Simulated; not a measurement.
**B3 (quartet): the correlation ladder at distance B1–B2 = 2.843 Å, 6-31G**

Aim: climb from Hartree-Fock through coupled cluster and multireference methods for B3 (quartet) at one geometry and basis, and see what each rung misses.

Method: 6-31G, core rule «outside noble gas», up to 3 orbitals frozen; program: unnamed code, Gaussian basis.

To be run: UHF; CCSD(T) on ROHF; CCSD(T) on UHF; BCCD(T) on ROHF; CISD as a restricted active space (open shells left free, so some higher excitations enter); CCSDT(Q) on ROHF; CCSDT(Q) on UHF; CCSDTQ on ROHF; CCSDTQ on UHF; CASSCF and MRCISD+Q, 5 electrons in 5 orbitals; CASSCF and NEVPT2, 5 electrons in 5 orbitals; CASSCF and MRCISD+Q, 9 electrons in 12 orbitals; CASSCF and NEVPT2, 9 electrons in 12 orbitals; Full CI.

4 further runs of the same task are left out: 1 for a known fault of the program, 3 that didn't finish. Runs told in other sessions of the task aren't counted.

## Step 1: The geometry

The geometry derives from a PBE0/def2-TZVP stationary point (not a proven minimum). One bond is set to the value named and the two fragments are kept rigid.

3 atoms, charge 0, spin multiplicity 4.

Atoms are counted from 1 here; the program's logs count them from 0.

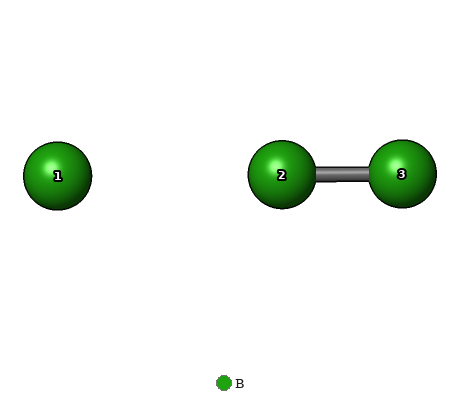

The structure; boron green; atoms are numbered from 1 in the order of the file.

In the tables R marks a restricted open-shell determinant and U an unrestricted one; 'valence' is the active space of 9 electrons in 12 orbitals; 'pair' is the active space of 5 electrons in 5 orbitals; energies count from the table's Hartree-Fock row.

## Step 2: UHF

The input, in.yaml:

```yaml
crystal:
  periodic: [false, false, false]
  atoms:
    - {symbol: B, position_ang: [0.000000, 0.000000, 2.402500]}
    - {symbol: B, position_ang: [0.000000, 0.000000, -0.440500]}
    - {symbol: B, position_ang: [0.000000, 0.000000, -1.962000]}
basis:
  gaussian: {orbitals: 6-31G}
magnetization: {spin_polarized: true, initial_magnetization: 3}
hamiltonian: {xc: hf}
output: {orbitals: {seedname: orbitals}}
```

Started as:

```console
dft run in.yaml --threads 1 --pin off --events-out ev --progress --plain --max-ram 2560MiB --backend cpu
```

Log:

```text
Functional definition: HF
  name "HF"
  cite "Fock, Z. Phys. 61, 126 (1930) doi:10.1007/BF01340294"
  parent pbe
  exchange = exact_x
  correlation = 0
378 factors; integrals over basis functions are off by at most 1.5e-4 eV
mean field evaluation 1: about -2000.6050 eV, gradient 1.1e1 eV
mean field evaluation 2: about -2000.6163 eV, gradient 1.1e1 eV
mean field evaluation 4: about -2003.2714 eV, gradient 3.4e0 eV
mean field evaluation 8: about -2004.2491 eV, gradient 1.4e0 eV
mean field evaluation 16: about -2004.9040 eV, gradient 1.8e-4 eV
mean field evaluation 32: about -2004.0728 eV, gradient 4.2e-2 eV
mean field evaluation 64: about -2001.8018 eV, gradient 8.9e0 eV
mean field evaluation 96: about -2000.4406 eV, gradient 5.7e0 eV
mean field evaluation 128: about -2004.5864 eV, gradient 1.2e0 eV
mean field evaluation 160: about -2000.7433 eV, gradient 3.0e0 eV
mean field evaluation 192: about -2003.9669 eV, gradient 3.0e0 eV
mean field evaluation 224: about -2004.6876 eV, gradient 2.7e0 eV
mean field -2004.90404019 eV, -73.6788645043 hartree, gradient 5.3e-6 eV, S^2 4.456949; 14 other end points of the search recorded, 0 dependent functions left out
reference -2004.90404019 eV, -73.6788645043 hartree; 9, 6 occupied and 18, 21 virtual orbitals, 378 factors
Total energy: -2004.90404019 eV, -73.6788645043 hartree
```

Wall time 0.45 s (1 thread of AMD EPYC 7R13, shared host).

From the report: ⟨S²⟩ of the determinant 4.457 (pure quartet: 3.75). The determinant of HF (⟨S²⟩ 4.46) is far from a pure spin state, so its energy mixes those of several spin states; that is harmless only where they are near-degenerate.

## Step 3: CCSD(T) on ROHF

in.yaml, as its differences from that of step 2:

```diff
@@ -8,4 +8,3 @@
   gaussian: {orbitals: 6-31G}
-magnetization: {spin_polarized: true, initial_magnetization: 3}
-hamiltonian: {xc: hf}
-output: {orbitals: {seedname: orbitals}}
+magnetization: {spin_polarized: false, initial_magnetization: 3}
+correlation: {method: ccsd_t, electrons: outside_noble_gas}
```

Same command.

Log, shortened:

```text
Functional definition: HF
  name "HF"
  cite "Fock, Z. Phys. 61, 126 (1930) doi:10.1007/BF01340294"
  parent pbe
[...]
378 factors; integrals over basis functions are off by at most 1.5e-4 eV
[...]
mean field -2004.06604690 eV, -73.6480688189 hartree, gradient 8.2e-6 eV, S^2 3.750000; 31 other end points of the search recorded, 0 dependent functions left out
[...]
determinant -2004.06604690 eV, -73.6480688189 hartree, with singles and doubles -2008.43788331 eV, -73.8087308437 hartree
determinant -2002.60560722 eV, -73.5943986507 hartree, with singles and doubles -2006.03037521 eV, -73.7202565529 hartree
determinant -2002.55565867 eV, -73.5925630750 hartree, with singles and doubles -2006.77323170 eV, -73.7475560252 hartree
determinant -2002.55540520 eV, -73.5925537603 hartree, with singles and doubles -2006.30861220 eV, -73.7304815735 hartree
[...]
determinant -2003.74035628 eV, -73.6360999092 hartree, with singles and doubles -2008.43583980 eV, -73.8086557461 hartree
determinant -2003.74035628 eV, -73.6360999092 hartree, with singles and doubles -2008.43589864 eV, -73.8086579081 hartree
determinant -2004.06604690 eV, -73.6480688189 hartree, with singles and doubles -2008.43715535 eV, -73.8087040916 hartree
unrestricted determinant -2004.90404019 eV, -73.6788645043 hartree, S^2 4.4569
3 core orbitals not correlated: weight in the atoms' cores, before any rotation towards them, 1.000 or more for the frozen orbitals, at most 0.000 for the correlated occupied ones
reference -2004.06604690 eV, -73.6480688189 hartree; 6, 3 occupied and 18, 21 virtual orbitals, 378 factors
second order -2.96585060 eV of doubles, -0.02208947 eV of singles
cycle   1  -4.37110788 eV  change    5.7e-7 eV  update   2.1e-6
perturbative correction -0.17191841 eV, -0.0063178849 hartree
Total energy: -2008.60907319 eV, -73.8150219557 hartree
```

It took 3.5 s on 1 thread of AMD EPYC 7R13, shared host.

From the report: correlation -4.5430 eV; T1 0.043; largest double amplitude 0.24.

## Step 4: CCSD(T) on UHF

in.yaml, as its differences from that of step 3:

```diff
@@ -8,3 +8,3 @@
   gaussian: {orbitals: 6-31G}
-magnetization: {spin_polarized: false, initial_magnetization: 3}
+magnetization: {spin_polarized: true, initial_magnetization: 3}
 correlation: {method: ccsd_t, electrons: outside_noble_gas}
```

Launched as before.

Log, shortened:

```text
Functional definition: HF
  name "HF"
  cite "Fock, Z. Phys. 61, 126 (1930) doi:10.1007/BF01340294"
  parent pbe
[...]
378 factors; integrals over basis functions are off by at most 1.5e-4 eV
[...]
mean field -2004.90404019 eV, -73.6788645043 hartree, gradient 1.9e-6 eV, S^2 4.456949; 36 other end points of the search recorded, 0 dependent functions left out
determinant -2004.90404019 eV, -73.6788645043 hartree, with singles and doubles -2008.39016579 eV, -73.8069772570 hartree
determinant -2004.63015909 eV, -73.6687995594 hartree, with singles and doubles -2007.61482094 eV, -73.7784838593 hartree
determinant -2004.30247585 eV, -73.6567574224 hartree, with singles and doubles -2008.30353163 eV, -73.8037935104 hartree
determinant -2003.95818660 eV, -73.6441050258 hartree, with singles and doubles -2007.33615519 eV, -73.7682430821 hartree
[...]
determinant -2004.90404019 eV, -73.6788645043 hartree, with singles and doubles -2008.43282162 eV, -73.8085448299 hartree
determinant -2004.30247585 eV, -73.6567574224 hartree, with singles and doubles -2008.38335922 eV, -73.8067271203 hartree
determinant -2004.07259148 eV, -73.6483093279 hartree, with singles and doubles -2008.43205443 eV, -73.8085166362 hartree
determinant -2004.07259148 eV, -73.6483093279 hartree, with singles and doubles -2008.43311684 eV, -73.8085556791 hartree
3 core orbitals not correlated: weight in the atoms' cores, before any rotation towards them, 1.000 or more for the frozen orbitals, at most 0.000 for the correlated occupied ones
reference -2004.90404019 eV, -73.6788645043 hartree; 6, 3 occupied and 18, 21 virtual orbitals, 378 factors
second order -2.17992696 eV of doubles, -0.00000000 eV of singles
cycle   1  -3.52877963 eV  change    1.8e-6 eV  update   5.2e-6
[...]
cycle   4  -3.52876220 eV  change    5.7e-6 eV  update   2.2e-6
perturbative correction -0.13947742 eV, -0.0051257008 hartree
Total energy: -2008.57227982 eV, -73.8136698241 hartree
```

It took 5.5 s on 1 thread of AMD EPYC 7R13, shared host.

From the report: ⟨S²⟩ of the determinant 4.457 (pure quartet: 3.75); correlation -3.6682 eV; T1 0.079; largest double amplitude 0.17. The determinant of CCSD(T) (⟨S²⟩ 4.46) is far from a pure spin state, so its energy mixes those of several spin states; high orders of coupled cluster remove much of that, low ones don't.

## Step 5: BCCD(T) on ROHF

in.yaml, as its differences from that of step 4:

```diff
@@ -8,3 +8,3 @@
   gaussian: {orbitals: 6-31G}
-magnetization: {spin_polarized: true, initial_magnetization: 3}
-correlation: {method: ccsd_t, electrons: outside_noble_gas}
+magnetization: {spin_polarized: false, initial_magnetization: 3}
+correlation: {method: bccd_t, electrons: outside_noble_gas}
```

Launched as before.

Log, shortened:

```text
Functional definition: HF
  name "HF"
  cite "Fock, Z. Phys. 61, 126 (1930) doi:10.1007/BF01340294"
  parent pbe
[...]
378 factors; integrals over basis functions are off by at most 1.5e-4 eV
[...]
mean field -2004.06604690 eV, -73.6480688189 hartree, gradient 8.2e-6 eV, S^2 3.750000; 31 other end points of the search recorded, 0 dependent functions left out
[...]
determinant -2004.06604690 eV, -73.6480688189 hartree, with singles and doubles -2008.43788331 eV, -73.8087308437 hartree
determinant -2002.60560722 eV, -73.5943986507 hartree, with singles and doubles -2006.03037521 eV, -73.7202565529 hartree
determinant -2002.55565867 eV, -73.5925630750 hartree, with singles and doubles -2006.77323170 eV, -73.7475560252 hartree
determinant -2002.55540520 eV, -73.5925537603 hartree, with singles and doubles -2006.30861220 eV, -73.7304815735 hartree
[...]
determinant -2003.74035628 eV, -73.6360999092 hartree, with singles and doubles -2008.43583980 eV, -73.8086557461 hartree
determinant -2003.74035628 eV, -73.6360999092 hartree, with singles and doubles -2008.43589864 eV, -73.8086579081 hartree
determinant -2004.06604690 eV, -73.6480688189 hartree, with singles and doubles -2008.43715535 eV, -73.8087040916 hartree
unrestricted determinant -2004.90404019 eV, -73.6788645043 hartree, S^2 4.4569
3 core orbitals not correlated: weight in the atoms' cores, before any rotation towards them, 1.000 or more for the frozen orbitals, at most 0.000 for the correlated occupied ones
reference -2004.06604690 eV, -73.6480688189 hartree; 6, 3 occupied and 18, 21 virtual orbitals, 378 factors
second order -2.96585060 eV of doubles, -0.02208947 eV of singles
cycle   1  -4.37222945 eV  change   -1.1e-3 eV  update   1.8e-2
[...]
cycle  16  -4.36514777 eV  change    1.0e-6 eV  update   9.0e-6
perturbative correction -0.17260376 eV, -0.0063430711 hartree
Total energy: -2008.60379843 eV, -73.8148281118 hartree
```

Run time: 6.6 s. Hardware: 1 thread of AMD EPYC 7R13, shared host.

From the report: correlation -4.5378 eV; largest double amplitude 0.21.

## Step 6: CISD as a restricted active space (open shells left free, so some higher excitations enter)

in.yaml, as its differences from that of step 5:

```diff
@@ -9,2 +9,2 @@
 magnetization: {spin_polarized: false, initial_magnetization: 3}
-correlation: {method: bccd_t, electrons: outside_noble_gas}
+correlation: {active_space: {ras: {orbitals: [3, 3, 18], electrons: 9, max_holes: 2, max_particles: 2}, fixed_orbitals: true}}
```

Launched as before.

Log, shortened:

```text
Functional definition: HF
  name "HF"
  cite "Fock, Z. Phys. 61, 126 (1930) doi:10.1007/BF01340294"
  parent pbe
[...]
378 factors; integrals over basis functions are off by at most 1.5e-4 eV
[...]
mean field -2004.06604690 eV, -73.6480688189 hartree, gradient 8.2e-6 eV, S^2 3.750000; 14 other end points of the search recorded, 0 dependent functions left out
reference -2004.06604690 eV, -73.6480688189 hartree; 9, 6 occupied and 18, 21 virtual orbitals, 378 factors
state -2008.00939958 eV, -73.7929843570 hartree
Total energy: -2008.00939958 eV, -73.7929843570 hartree
```

It took 2.8 s on 1 thread of AMD EPYC 7R13, shared host.

From the report: 10,678 determinants.

## Step 7: CCSDT(Q) on ROHF

in.yaml, as its differences from that of step 6:

```diff
@@ -9,2 +9,2 @@
 magnetization: {spin_polarized: false, initial_magnetization: 3}
-correlation: {active_space: {ras: {orbitals: [3, 3, 18], electrons: 9, max_holes: 2, max_particles: 2}, fixed_orbitals: true}}
+correlation: {method: ccsdt_q, electrons: outside_noble_gas}
```

Launched as before.

Log, shortened:

```text
Functional definition: HF
  name "HF"
  cite "Fock, Z. Phys. 61, 126 (1930) doi:10.1007/BF01340294"
  parent pbe
[...]
599 factors; integrals over basis functions are off by at most 7.7e-8 eV
[...]
mean field -2004.06609669 eV, -73.6480706485 hartree, gradient 8.2e-6 eV, S^2 3.750000; 31 other end points of the search recorded, 0 dependent functions left out
[...]
determinant -2004.06609669 eV, -73.6480706485 hartree, with singles and doubles -2008.43793794 eV, -73.8087328511 hartree
determinant -2002.60563066 eV, -73.5943995119 hartree, with singles and doubles -2006.03041533 eV, -73.7202580273 hartree
determinant -2002.55568771 eV, -73.5925641425 hartree, with singles and doubles -2006.77327000 eV, -73.7475574328 hartree
determinant -2002.55542854 eV, -73.5925546181 hartree, with singles and doubles -2006.30865640 eV, -73.7304831980 hartree
[...]
determinant -2003.74040549 eV, -73.6361017179 hartree, with singles and doubles -2008.43589371 eV, -73.8086577269 hartree
determinant -2003.74040549 eV, -73.6361017179 hartree, with singles and doubles -2008.43595073 eV, -73.8086598225 hartree
determinant -2004.06609669 eV, -73.6480706485 hartree, with singles and doubles -2008.43720805 eV, -73.8087060282 hartree
unrestricted determinant -2004.90410261 eV, -73.6788667980 hartree, S^2 4.4570
3 core orbitals not correlated: weight in the atoms' cores, before any rotation towards them, 1.000 or more for the frozen orbitals, at most 0.000 for the correlated occupied ones
reference -2004.06609669 eV, -73.6480706485 hartree; 6, 3 occupied and 18, 21 virtual orbitals, 599 factors
second order -2.96586500 eV of doubles, -0.02208896 eV of singles
cycle   1  -3.70627410 eV  change   -7.2e-1 eV  update   1.2e-1
[...]
cycle  30  -4.59725590 eV  change   -3.7e-7 eV  update   7.8e-7
perturbative correction -0.01702923 eV, -0.0006258126 hartree
Total energy: -2008.68038181 eV, -73.8176424991 hartree
```

Wall time 12 s (1 thread of AMD EPYC 7R13, shared host).

From the report: correlation -4.6143 eV; T1 0.043; largest double amplitude 0.27.

## Step 8: CCSDT(Q) on UHF

in.yaml, as its differences from that of step 7:

```diff
@@ -8,3 +8,3 @@
   gaussian: {orbitals: 6-31G}
-magnetization: {spin_polarized: false, initial_magnetization: 3}
+magnetization: {spin_polarized: true, initial_magnetization: 3}
 correlation: {method: ccsdt_q, electrons: outside_noble_gas}
```

The command is unchanged.

Log, shortened:

```text
Functional definition: HF
  name "HF"
  cite "Fock, Z. Phys. 61, 126 (1930) doi:10.1007/BF01340294"
  parent pbe
[...]
599 factors; integrals over basis functions are off by at most 7.7e-8 eV
[...]
mean field -2004.90410261 eV, -73.6788667980 hartree, gradient 1.9e-6 eV, S^2 4.456951; 41 other end points of the search recorded, 0 dependent functions left out
determinant -2004.90410261 eV, -73.6788667980 hartree, with singles and doubles -2008.39021517 eV, -73.8069790717 hartree
determinant -2004.63022210 eV, -73.6688018749 hartree, with singles and doubles -2007.61488888 eV, -73.7784863562 hartree
determinant -2004.30252735 eV, -73.6567593152 hartree, with singles and doubles -2008.30358055 eV, -73.8037953081 hartree
determinant -2003.95825663 eV, -73.6441075995 hartree, with singles and doubles -2007.33622594 eV, -73.7682456819 hartree
[...]
determinant -2004.90410261 eV, -73.6788667980 hartree, with singles and doubles -2008.43287440 eV, -73.8085467693 hartree
determinant -2004.30252735 eV, -73.6567593152 hartree, with singles and doubles -2008.38340975 eV, -73.8067289771 hartree
determinant -2004.07263954 eV, -73.6483110939 hartree, with singles and doubles -2008.43210632 eV, -73.8085185432 hartree
determinant -2004.07263954 eV, -73.6483110939 hartree, with singles and doubles -2008.43316688 eV, -73.8085575178 hartree
3 core orbitals not correlated: weight in the atoms' cores, before any rotation towards them, 1.000 or more for the frozen orbitals, at most 0.000 for the correlated occupied ones
reference -2004.90410261 eV, -73.6788667980 hartree; 6, 3 occupied and 18, 21 virtual orbitals, 599 factors
second order -2.17993504 eV of doubles, -0.00000000 eV of singles
cycle   1  -2.77158117 eV  change   -5.9e-1 eV  update   9.4e-2
[...]
cycle  34  -3.76295298 eV  change   -4.1e-7 eV  update   6.4e-7
perturbative correction -0.01701033 eV, -0.0006251180 hartree
Total energy: -2008.68406592 eV, -73.8177778874 hartree
```

It took 11 s on 1 thread of AMD EPYC 7R13, shared host.

From the report: ⟨S²⟩ of the determinant 4.457 (pure quartet: 3.75); correlation -3.7800 eV; T1 0.101; largest double amplitude 0.25. The determinant of CCSDT(Q) (⟨S²⟩ 4.46) is far from a pure spin state, so its energy mixes those of several spin states; high orders of coupled cluster remove much of that, low ones don't.

## Step 9: CCSDTQ on ROHF

in.yaml, as its differences from that of step 8:

```diff
@@ -8,3 +8,3 @@
   gaussian: {orbitals: 6-31G}
-magnetization: {spin_polarized: true, initial_magnetization: 3}
-correlation: {method: ccsdt_q, electrons: outside_noble_gas}
+magnetization: {spin_polarized: false, initial_magnetization: 3}
+correlation: {method: ccsdtq, electrons: outside_noble_gas}
```

Started as:

```console
dft run in.yaml --threads 2 --pin off --events-out ev --progress --plain --max-ram 15360MiB --backend cuda --devices 0, --max-vram 18GiB
```

Log, shortened:

```text
Functional definition: HF
  name "HF"
  cite "Fock, Z. Phys. 61, 126 (1930) doi:10.1007/BF01340294"
  parent pbe
[...]
599 factors; integrals over basis functions are off by at most 7.7e-8 eV
[...]
mean field -2004.06609669 eV, -73.6480706485 hartree, gradient 8.2e-6 eV, S^2 3.750000; 31 other end points of the search recorded, 0 dependent functions left out
[...]
determinant -2004.06609669 eV, -73.6480706485 hartree, with singles and doubles -2008.43793538 eV, -73.8087327569 hartree
determinant -2002.60563066 eV, -73.5943995119 hartree, with singles and doubles -2006.03041469 eV, -73.7202580037 hartree
determinant -2002.55568771 eV, -73.5925641425 hartree, with singles and doubles -2006.77326767 eV, -73.7475573471 hartree
determinant -2002.55542854 eV, -73.5925546181 hartree, with singles and doubles -2006.30865135 eV, -73.7304830121 hartree
[...]
determinant -2003.74040549 eV, -73.6361017179 hartree, with singles and doubles -2008.43588888 eV, -73.8086575495 hartree
determinant -2003.74040549 eV, -73.6361017179 hartree, with singles and doubles -2008.43594776 eV, -73.8086597134 hartree
determinant -2004.06609669 eV, -73.6480706485 hartree, with singles and doubles -2008.43720363 eV, -73.8087058656 hartree
unrestricted determinant -2004.90410261 eV, -73.6788667980 hartree, S^2 4.4570
3 core orbitals not correlated: weight in the atoms' cores, before any rotation towards them, 1.000 or more for the frozen orbitals, at most 0.000 for the correlated occupied ones
reference -2004.06609669 eV, -73.6480706485 hartree; 6, 3 occupied and 18, 21 virtual orbitals, 599 factors
second order -2.96586500 eV of doubles, -0.02208896 eV of singles
cycle   1  -3.70627574 eV  change   -7.2e-1 eV  update   1.2e-1
[...]
cycle  44  -4.61692083 eV  change    1.5e-7 eV  update   7.2e-7
Total energy: -2008.68301752 eV, -73.8177393596 hartree
```

It took 28 s on 1 × H100 (card shared with other runs) with 2 threads of AMD EPYC 7R13, shared host; peak host memory 0.86 GiB.

From the report: correlation -4.6169 eV; T1 0.043; largest double amplitude 0.28.

## Step 10: CCSDTQ on UHF

in.yaml, as its differences from that of step 9:

```diff
@@ -8,3 +8,3 @@
   gaussian: {orbitals: 6-31G}
-magnetization: {spin_polarized: false, initial_magnetization: 3}
+magnetization: {spin_polarized: true, initial_magnetization: 3}
 correlation: {method: ccsdtq, electrons: outside_noble_gas}
```

Same command.

Log, shortened:

```text
Functional definition: HF
  name "HF"
  cite "Fock, Z. Phys. 61, 126 (1930) doi:10.1007/BF01340294"
  parent pbe
[...]
599 factors; integrals over basis functions are off by at most 7.7e-8 eV
[...]
mean field -2004.90410261 eV, -73.6788667980 hartree, gradient 1.9e-6 eV, S^2 4.456951; 37 other end points of the search recorded, 0 dependent functions left out
determinant -2004.90410261 eV, -73.6788667980 hartree, with singles and doubles -2008.39021108 eV, -73.8069789215 hartree
determinant -2004.63022210 eV, -73.6688018749 hartree, with singles and doubles -2007.61488637 eV, -73.7784862640 hartree
determinant -2004.30252735 eV, -73.6567593152 hartree, with singles and doubles -2008.30357225 eV, -73.8037950030 hartree
determinant -2003.95825663 eV, -73.6441075995 hartree, with singles and doubles -2007.33622196 eV, -73.7682455357 hartree
[...]
determinant -2004.90410261 eV, -73.6788667980 hartree, with singles and doubles -2008.43286922 eV, -73.8085465791 hartree
determinant -2004.30252735 eV, -73.6567593152 hartree, with singles and doubles -2008.38340228 eV, -73.8067287025 hartree
determinant -2004.07263954 eV, -73.6483110939 hartree, with singles and doubles -2008.43210144 eV, -73.8085183636 hartree
determinant -2004.07263954 eV, -73.6483110939 hartree, with singles and doubles -2008.43316525 eV, -73.8085574579 hartree
3 core orbitals not correlated: weight in the atoms' cores, before any rotation towards them, 1.000 or more for the frozen orbitals, at most 0.000 for the correlated occupied ones
reference -2004.90410261 eV, -73.6788667980 hartree; 6, 3 occupied and 18, 21 virtual orbitals, 599 factors
second order -2.17993504 eV of doubles, -0.00000000 eV of singles
cycle   1  -2.77158185 eV  change   -5.9e-1 eV  update   9.4e-2
[...]
cycle  45  -3.77917723 eV  change    4.9e-8 eV  update   9.6e-7
Total energy: -2008.68327984 eV, -73.8177489996 hartree
```

Run time: 37 s. Hardware: 1 × H100 (card shared with other runs) with 2 threads of AMD EPYC 7R13, shared host; peak host memory 0.86 GiB.

From the report: ⟨S²⟩ of the determinant 4.457 (pure quartet: 3.75); correlation -3.7792 eV; T1 0.103; largest double amplitude 0.26. The determinant of CCSDTQ (⟨S²⟩ 4.46) is far from a pure spin state, so its energy mixes those of several spin states; high orders of coupled cluster remove much of that, low ones don't.

[end of part 1 of 2]
